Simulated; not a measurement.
**ZrN2 (quintet): B2PLYP, RPA-PBE over vertical spin and charge gaps, def2-SVP**

Aim: run ZrN2 (quintet) with these functionals over vertical spin and charge gaps, and hold them against the top wave-function level at the same points.

The runs use an electronic-structure code, Gaussian basis; def2-SVP, all electrons in the functionals, frozen cores in the correlation of double hybrids and RPA.

The runs, in order: B2PLYP, RPA-PBE, at charge 0, quintet; charge 0, triplet; charge 0, septet; charge 1, quartet; charge 1, sextet.

13 further runs of the same task are left out: 8 for a known fault of the program, 5 set aside as unsound or not needed.

## Step 1: What is computed

The geometry is a PBE0/def2-TZVP stationary point (not a proven minimum). No spin-orbit coupling is included. Elements past krypton take def2 core potentials.

3 atoms, charge 0, spin multiplicity 5.

Atoms are counted from 1 here; the program's logs count them from 0.

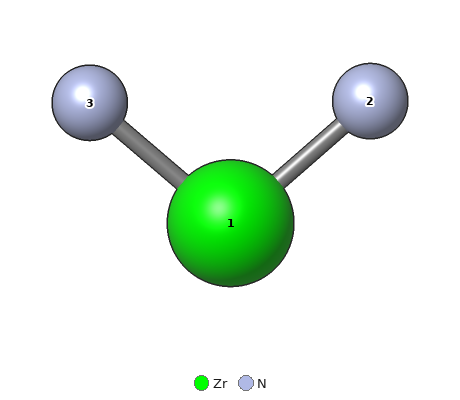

The geometry (zirconium green, nitrogen light blue); atoms are numbered from 1 in the order of the file.

No dispersion term is added.

The geometry shown and the zero of energy belong to the point charge 0, quintet. The yardstick, UCCSD(T), and other wave-function levels (R restricted, U unrestricted, valence and pair active spaces) come from earlier runs.

## Step 2: B2PLYP, charge 0, quintet

The input, in.yaml:

```yaml
crystal:
  periodic: [false, false, false]
  atoms:
    - {symbol: Zr, position_ang: [0.000000, -0.300016, 0.000000]}
    - {symbol: N, position_ang: [0.000000, 0.976983, -1.477033]}
    - {symbol: N, position_ang: [0.000000, 0.976983, 1.477033]}
basis:
  gaussian: {orbitals: def2-SVP}
magnetization: {spin_polarized: true, initial_magnetization: 4}
hamiltonian: {xc: {name: B2PLYP}}
correlation: {electrons: outside_noble_gas}
```

Command:

```bash
> dft run in.yaml --threads 1 --pin off --events-out ev --progress --plain --max-ram 2816MiB --backend cpu
```

Standard output:

```text
Functional definition: B2PLYP
  name "B2PLYP"
  cite "Grimme, J. Chem. Phys. 124, 034108 (2006) doi:10.1063/1.2148954"
  cite "Becke, Phys. Rev. A 38, 3098 (1988) doi:10.1103/PhysRevA.38.3098"
  cite "Lee, Yang & Parr, Phys. Rev. B 37, 785 (1988) doi:10.1103/PhysRevB.37.785"
  parameter a = 0.53
  parameter c = 0.27
  exchange = (1 - a)*b88_x + a*exact_x
  correlation = (1 - c)*lyp_c + c*(mp2_os + mp2_ss)
610 factors; integrals over basis functions are off by at most 6.7e-4 eV
mean field evaluation 1: about -4232.8784 eV, gradient 3.2e1 eV
mean field evaluation 2: about -4233.0027 eV, gradient 3.2e1 eV
mean field evaluation 4: about -4238.9565 eV, gradient 5.2e0 eV
mean field evaluation 8: about -4239.2801 eV, gradient 5.7e-1 eV
mean field evaluation 16: about -4239.2907 eV, gradient 3.0e-2 eV
mean field evaluation 32: about -4240.4145 eV, gradient 7.7e-3 eV
mean field evaluation 64: about -4239.6333 eV, gradient 6.5e-1 eV
mean field evaluation 96: about -4240.3937 eV, gradient 9.1e-1 eV
mean field evaluation 128: about -4240.4136 eV, gradient 3.7e-2 eV
mean field evaluation 160: about -4240.3318 eV, gradient 2.7e0 eV
mean field evaluation 192: about -4240.3817 eV, gradient 1.8e-1 eV
mean field evaluation 224: about -4233.5078 eV, gradient 1.8e1 eV
mean field evaluation 256: about -4240.4145 eV, gradient 1.6e-6 eV
mean field -4240.41449103 eV, -155.8323582890 hartree, gradient 1.6e-6 eV, S^2 6.180637; 13 other end points of the search recorded, 0 dependent functions left out
6 core orbitals not correlated: weight in the atoms' cores, before any rotation towards them, 0.982 or more for the frozen orbitals, at most 0.015 for the correlated occupied ones
reference -4240.41462340 eV, -155.8323631535 hartree; 9, 5 occupied and 44, 48 virtual orbitals, 610 factors
second order -11.76496435 eV of doubles, -0.00000000 eV of singles
Total energy: -4243.59116377 eV, -155.9490988592 hartree
```

Wall time 28 s (1 thread of AMD EPYC 7R13, shared host).

From the report: ⟨S²⟩ of the determinant 6.181 (pure quintet: 6.00).

## Step 3: B2PLYP, charge 0, triplet

Edit in.yaml of step 2 so:

```diff
@@ -8,3 +8,3 @@
   gaussian: {orbitals: def2-SVP}
-magnetization: {spin_polarized: true, initial_magnetization: 4}
+magnetization: {spin_polarized: true, initial_magnetization: 2}
 hamiltonian: {xc: {name: B2PLYP}}
```

The command is unchanged.

Standard output, cut to the lines that bear on the results:

```text
Functional definition: B2PLYP
  name "B2PLYP"
  cite "Grimme, J. Chem. Phys. 124, 034108 (2006) doi:10.1063/1.2148954"
  cite "Becke, Phys. Rev. A 38, 3098 (1988) doi:10.1103/PhysRevA.38.3098"
  cite "Lee, Yang & Parr, Phys. Rev. B 37, 785 (1988) doi:10.1103/PhysRevB.37.785"
[...]
610 factors; integrals over basis functions are off by at most 6.7e-4 eV
[...]
mean field -4240.82983582 eV, -155.8476219288 hartree, gradient 5.3e-6 eV, S^2 2.466740; 11 other end points of the search recorded, 0 dependent functions left out
6 core orbitals not correlated: weight in the atoms' cores, before any rotation towards them, 0.984 or more for the frozen orbitals, at most 0.012 for the correlated occupied ones
reference -4240.82997011 eV, -155.8476268637 hartree; 8, 6 occupied and 45, 47 virtual orbitals, 610 factors
second order -14.81756183 eV of doubles, -0.00000000 eV of singles
Total energy: -4244.83071180 eV, -155.9946514092 hartree
```

Wall time 25 s (1 thread of AMD EPYC 7R13, shared host).

From the report: ⟨S²⟩ of the determinant 2.467 (pure triplet: 2.00).

From charge 0, quintet: -1.240 eV.

## Step 4: B2PLYP, charge 0, septet

Edit in.yaml of step 3 so:

```diff
@@ -8,3 +8,3 @@
   gaussian: {orbitals: def2-SVP}
-magnetization: {spin_polarized: true, initial_magnetization: 2}
+magnetization: {spin_polarized: true, initial_magnetization: 6}
 hamiltonian: {xc: {name: B2PLYP}}
```

Same command.

Standard output, cut to the lines that bear on the results:

```text
Functional definition: B2PLYP
  name "B2PLYP"
  cite "Grimme, J. Chem. Phys. 124, 034108 (2006) doi:10.1063/1.2148954"
  cite "Becke, Phys. Rev. A 38, 3098 (1988) doi:10.1103/PhysRevA.38.3098"
  cite "Lee, Yang & Parr, Phys. Rev. B 37, 785 (1988) doi:10.1103/PhysRevB.37.785"
[...]
610 factors; integrals over basis functions are off by at most 6.7e-4 eV
[...]
mean field -4238.45489598 eV, -155.7603444993 hartree, gradient 7.7e-6 eV, S^2 12.031333; 8 other end points of the search recorded, 0 dependent functions left out
6 core orbitals not correlated: weight in the atoms' cores, before any rotation towards them, 0.980 or more for the frozen orbitals, at most 0.017 for the correlated occupied ones
reference -4238.45502918 eV, -155.7603493943 hartree; 10, 4 occupied and 43, 49 virtual orbitals, 610 factors
second order -8.92479825 eV of doubles, -0.00000000 eV of singles
Total energy: -4240.86472470 eV, -155.8489040715 hartree
```

Wall time 16 s (1 thread of AMD EPYC 7R13, shared host).

From the report: ⟨S²⟩ of the determinant 12.031 (pure septet: 12.00).

From charge 0, quintet: +2.726 eV.

## Step 5: B2PLYP, charge 1, quartet

Edit in.yaml of step 4 so:

```diff
@@ -8,3 +8,4 @@
   gaussian: {orbitals: def2-SVP}
-magnetization: {spin_polarized: true, initial_magnetization: 6}
+total_charge: 1
+magnetization: {spin_polarized: true, initial_magnetization: 3}
 hamiltonian: {xc: {name: B2PLYP}}
```

Launched as before.

Standard output, cut to the lines that bear on the results:

```text
Functional definition: B2PLYP
  name "B2PLYP"
  cite "Grimme, J. Chem. Phys. 124, 034108 (2006) doi:10.1063/1.2148954"
  cite "Becke, Phys. Rev. A 38, 3098 (1988) doi:10.1103/PhysRevA.38.3098"
  cite "Lee, Yang & Parr, Phys. Rev. B 37, 785 (1988) doi:10.1103/PhysRevB.37.785"
[...]
610 factors; integrals over basis functions are off by at most 6.7e-4 eV
[...]
mean field -4233.59432660 eV, -155.5817218691 hartree, gradient 1.9e-8 eV, S^2 4.358021; 12 other end points of the search recorded, 0 dependent functions left out
6 core orbitals not correlated: weight in the atoms' cores, before any rotation towards them, 0.982 or more for the frozen orbitals, at most 0.014 for the correlated occupied ones
reference -4233.59448937 eV, -155.5817278509 hartree; 8, 5 occupied and 45, 48 virtual orbitals, 610 factors
second order -11.37854429 eV of doubles, -0.00000000 eV of singles
Total energy: -4236.66669632 eV, -155.6946293741 hartree
```

Run time: 35 s. Hardware: 1 thread of AMD EPYC 7R13, shared host.

From the report: ⟨S²⟩ of the determinant 4.358 (pure quartet: 3.75). The determinant is far from a pure spin state, so its energy mixes those of several spin states (harmless only where they are near-degenerate, as at dissociation).

From charge 0, quintet: +6.924 eV.

## Step 6: B2PLYP, charge 1, sextet

Edit in.yaml of step 5 so:

```diff
@@ -9,3 +9,3 @@
 total_charge: 1
-magnetization: {spin_polarized: true, initial_magnetization: 3}
+magnetization: {spin_polarized: true, initial_magnetization: 5}
 hamiltonian: {xc: {name: B2PLYP}}
```

The command is unchanged.

Standard output, cut to the lines that bear on the results:

```text
Functional definition: B2PLYP
  name "B2PLYP"
  cite "Grimme, J. Chem. Phys. 124, 034108 (2006) doi:10.1063/1.2148954"
  cite "Becke, Phys. Rev. A 38, 3098 (1988) doi:10.1103/PhysRevA.38.3098"
  cite "Lee, Yang & Parr, Phys. Rev. B 37, 785 (1988) doi:10.1103/PhysRevB.37.785"
[...]
610 factors; integrals over basis functions are off by at most 6.7e-4 eV
[...]
mean field -4232.28821130 eV, -155.5337230173 hartree, gradient 2.1e-6 eV, S^2 8.859254; 9 other end points of the search recorded, 0 dependent functions left out
6 core orbitals not correlated: weight in the atoms' cores, before any rotation towards them, 0.981 or more for the frozen orbitals, at most 0.014 for the correlated occupied ones
reference -4232.28836754 eV, -155.5337287588 hartree; 9, 4 occupied and 44, 49 virtual orbitals, 610 factors
second order -9.41978159 eV of doubles, -0.00000000 eV of singles
Total energy: -4234.83170856 eV, -155.6271948177 hartree
```

Run time: 19 s. Hardware: 1 thread of AMD EPYC 7R13, shared host.

From the report: ⟨S²⟩ of the determinant 8.859 (pure sextet: 8.75).

From charge 0, quintet: +8.759 eV.

## Step 7: RPA-PBE, charge 0, quintet

The input, in.yaml:

```yaml
crystal:
  periodic: [false, false, false]
  atoms:
    - {symbol: Zr, position_ang: [0.000000, -0.300016, 0.000000]}
    - {symbol: N, position_ang: [0.000000, 0.976983, -1.477033]}
    - {symbol: N, position_ang: [0.000000, 0.976983, 1.477033]}
basis:
  gaussian: {orbitals: def2-SVP}
magnetization: {spin_polarized: true, initial_magnetization: 4}
hamiltonian: {xc: {name: PBE}}
correlation: {method: rpa, electrons: outside_noble_gas}
```

Same command.

Standard output, cut to the lines that bear on the results:

```text
Functional definition: PBE
  name "PBE"
  cite "Perdew, Burke & Ernzerhof, Phys. Rev. Lett. 77, 3865 (1996) doi:10.1103/PhysRevLett.77.3865"
  parent pbe
[...]
610 factors; integrals over basis functions are off by at most 6.7e-4 eV
[...]
mean field -4248.24617091 eV, -156.1201672162 hartree, gradient 6.5e-9 eV, S^2 6.028211; 18 other end points of the search recorded, 0 dependent functions left out
6 core orbitals not correlated: weight in the atoms' cores, before any rotation towards them, 0.990 or more for the frozen orbitals, at most 0.008 for the correlated occupied ones
reference -4219.48024254 eV, -155.0630388469 hartree; 9, 5 occupied and 44, 48 virtual orbitals, 610 factors
Total energy: -4236.32161143 eV, -155.6819477382 hartree
```

Wall time 56 s (1 thread of AMD EPYC 7R13, shared host).

From the report: ⟨S²⟩ of the determinant 6.028 (pure quintet: 6.00).

## Step 8: RPA-PBE, charge 0, triplet

Edit in.yaml of step 7 so:

```diff
@@ -8,3 +8,3 @@
   gaussian: {orbitals: def2-SVP}
-magnetization: {spin_polarized: true, initial_magnetization: 4}
+magnetization: {spin_polarized: true, initial_magnetization: 2}
 hamiltonian: {xc: {name: PBE}}
```

Launched as before.

Standard output, cut to the lines that bear on the results:

```text
Functional definition: PBE
  name "PBE"
  cite "Perdew, Burke & Ernzerhof, Phys. Rev. Lett. 77, 3865 (1996) doi:10.1103/PhysRevLett.77.3865"
  parent pbe
[...]
610 factors; integrals over basis functions are off by at most 6.7e-4 eV
[...]
mean field -4249.64481988 eV, -156.1715666179 hartree, gradient 9.7e-7 eV, S^2 2.062492; 11 other end points of the search recorded, 0 dependent functions left out
6 core orbitals not correlated: weight in the atoms' cores, before any rotation towards them, 0.990 or more for the frozen orbitals, at most 0.007 for the correlated occupied ones
reference -4218.30550871 eV, -155.0198681751 hartree; 8, 6 occupied and 45, 47 virtual orbitals, 610 factors
Total energy: -4237.68363651 eV, -155.7320012367 hartree
```

Run time: 19 s. Hardware: 1 thread of AMD EPYC 7R13, shared host.

From the report: ⟨S²⟩ of the determinant 2.062 (pure triplet: 2.00).

From charge 0, quintet: -1.362 eV.

## Step 9: RPA-PBE, charge 0, septet

Edit in.yaml of step 8 so:

```diff
@@ -8,3 +8,3 @@
   gaussian: {orbitals: def2-SVP}
-magnetization: {spin_polarized: true, initial_magnetization: 2}
+magnetization: {spin_polarized: true, initial_magnetization: 6}
 hamiltonian: {xc: {name: PBE}}
```

Launched as before.

Standard output, cut to the lines that bear on the results:

```text
Functional definition: PBE
  name "PBE"
  cite "Perdew, Burke & Ernzerhof, Phys. Rev. Lett. 77, 3865 (1996) doi:10.1103/PhysRevLett.77.3865"
  parent pbe
[...]
610 factors; integrals over basis functions are off by at most 6.7e-4 eV
[...]
mean field -4245.45159839 eV, -156.0174685702 hartree, gradient 2.8e-6 eV, S^2 12.023708; 11 other end points of the search recorded, 0 dependent functions left out
6 core orbitals not correlated: weight in the atoms' cores, before any rotation towards them, 0.984 or more for the frozen orbitals, at most 0.013 for the correlated occupied ones
reference -4217.77193158 eV, -155.0002595771 hartree; 10, 4 occupied and 43, 49 virtual orbitals, 610 factors
Total energy: -4233.86496419 eV, -155.5916676172 hartree
```

It took 19 s on 1 thread of AMD EPYC 7R13, shared host.

From the report: ⟨S²⟩ of the determinant 12.024 (pure septet: 12.00).

From charge 0, quintet: +2.457 eV.

## Step 10: RPA-PBE, charge 1, quartet

Edit in.yaml of step 9 so:

```diff
@@ -8,3 +8,4 @@
   gaussian: {orbitals: def2-SVP}
-magnetization: {spin_polarized: true, initial_magnetization: 6}
+total_charge: 1
+magnetization: {spin_polarized: true, initial_magnetization: 3}
 hamiltonian: {xc: {name: PBE}}
```

Launched as before.

Standard output, cut to the lines that bear on the results:

```text
Functional definition: PBE
  name "PBE"
  cite "Perdew, Burke & Ernzerhof, Phys. Rev. Lett. 77, 3865 (1996) doi:10.1103/PhysRevLett.77.3865"
  parent pbe
[...]
610 factors; integrals over basis functions are off by at most 6.7e-4 eV
[...]
mean field -4241.19377621 eV, -155.8609964915 hartree, gradient 4.4e-9 eV, S^2 3.819010; 26 other end points of the search recorded, 0 dependent functions left out
6 core orbitals not correlated: weight in the atoms' cores, before any rotation towards them, 0.990 or more for the frozen orbitals, at most 0.007 for the correlated occupied ones
reference -4212.55563980 eV, -154.8085643900 hartree; 8, 5 occupied and 45, 48 virtual orbitals, 610 factors
Total energy: -4229.49525642 eV, -155.4310838187 hartree
```

It took 52 s on 1 thread of AMD EPYC 7R13, shared host.

From the report: ⟨S²⟩ of the determinant 3.819 (pure quartet: 3.75).

From charge 0, quintet: +6.826 eV.

## Step 11: RPA-PBE, charge 1, sextet

Edit in.yaml of step 10 so:

```diff
@@ -9,3 +9,3 @@
 total_charge: 1
-magnetization: {spin_polarized: true, initial_magnetization: 3}
+magnetization: {spin_polarized: true, initial_magnetization: 5}
 hamiltonian: {xc: {name: PBE}}
```

Launched as before.

Standard output, cut to the lines that bear on the results:

```text
Functional definition: PBE
  name "PBE"
  cite "Perdew, Burke & Ernzerhof, Phys. Rev. Lett. 77, 3865 (1996) doi:10.1103/PhysRevLett.77.3865"
  parent pbe
[...]
610 factors; integrals over basis functions are off by at most 6.7e-4 eV
[...]
mean field -4239.32448331 eV, -155.7923012441 hartree, gradient 4.7e-6 eV, S^2 8.789814; 13 other end points of the search recorded, 0 dependent functions left out
6 core orbitals not correlated: weight in the atoms' cores, before any rotation towards them, 0.987 or more for the frozen orbitals, at most 0.010 for the correlated occupied ones
reference -4212.00210240 eV, -154.7882222658 hartree; 9, 4 occupied and 44, 49 virtual orbitals, 610 factors
Total energy: -4227.86083586 eV, -155.3710199710 hartree
```

It took 21 s on 1 thread of AMD EPYC 7R13, shared host.

From the report: ⟨S²⟩ of the determinant 8.790 (pure sextet: 8.75).

From charge 0, quintet: +8.461 eV.

## Step 12: Against the wave-function levels

No level is safe as a reference over these points; UCCSD(T) serves as a yardstick only. It comes from earlier runs at the same points. Energies in eV, counted from charge 0, quintet; blanks weren't run or aren't comparable.

| level | quintet to triplet | quintet to septet | ionisation to the quartet cation | ionisation to the sextet cation |
| --- | --- | --- | --- | --- |
| UCCSD(T) | -1.333 | 2.642 | 6.373 | 8.356 |
| B2PLYP | -1.240 | 2.726 | 6.924 | 8.759 |
| RPA-PBE | -1.362 | 2.457 | 6.826 | 8.461 |

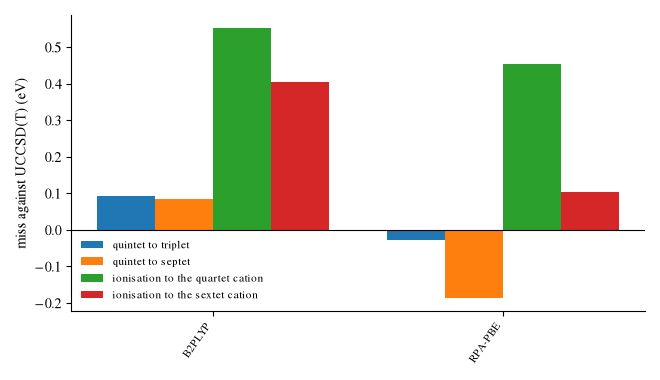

Misses of the gaps against UCCSD(T).

Largest miss and mean time a point (UCCSD(T) took 65 s a point; shared hosts):

| level | largest miss (eV) | where | time a point |
| --- | --- | --- | --- |
| B2PLYP | +0.551 | ionisation to the quartet cation | 24 s |
| RPA-PBE | +0.453 | ionisation to the quartet cation | 33 s |

## Step 13: What came out

```
                                  quantity                                         value
              quintet to triplet, UCCSD(T)                                     -1.333 eV
               quintet to septet, UCCSD(T)                                      2.642 eV
ionisation to the quartet cation, UCCSD(T)                                      6.373 eV
 ionisation to the sextet cation, UCCSD(T)                                      8.356 eV
                      largest miss, B2PLYP  +0.551 eV (ionisation to the quartet cation)
                     largest miss, RPA-PBE  +0.453 eV (ionisation to the quartet cation)
```

Of the functionals, RPA-PBE keep the smallest largest miss at the points compared (at most 0.453 eV) and B2PLYP strays most (0.551 eV, at ionisation to the quartet cation). B2PLYP clearly breaks the spin symmetry at some points (⟨S²⟩ up to 0.61 above the pure value), so energy there is bought with a mixed spin. Functionals and the yardstick converge differently with the basis, so part of each miss in def2-SVP is the basis. The yardstick itself may be off where one determinant is a poor start.
